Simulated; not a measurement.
# Relaxation around Bi on the Cl site in LiCl

Bi on the Cl site in LiCl, a crystal with space group Fm3̄m: neutral, in a supercell of 54 atoms whose total spin moment was set to 2 μB. The atoms were relaxed with PBEsol.

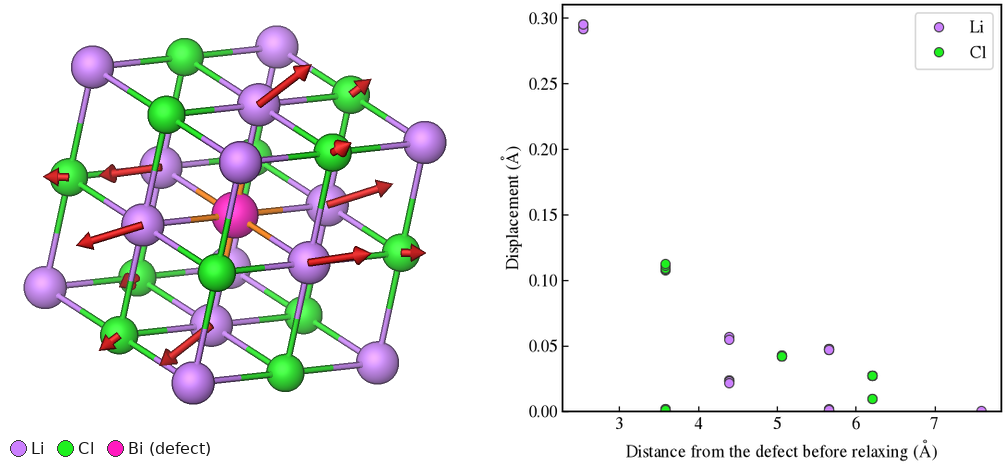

Left: the surroundings of the defect before relaxing, with arrows 5 times as long as the displacements. Right: how far each other atom moves.

The nearest neighbours of the Bi atom are six Li. Their distance from it grows from 2.53 to 2.77 Å on average. The largest displacement of another atom is 0.30 Å; beyond 5.4 Å, half the shortest distance between a defect and its periodic image, no atom moves by more than 0.05 Å.

Measured cost: 94 s on 4 threads of Arm Neoverse V2, shared host (relaxation of atoms, PBEsol, spin-polarised, Li27BiCl26, 54 atoms, k-mesh 1×1×1, cutoff 420 eV).
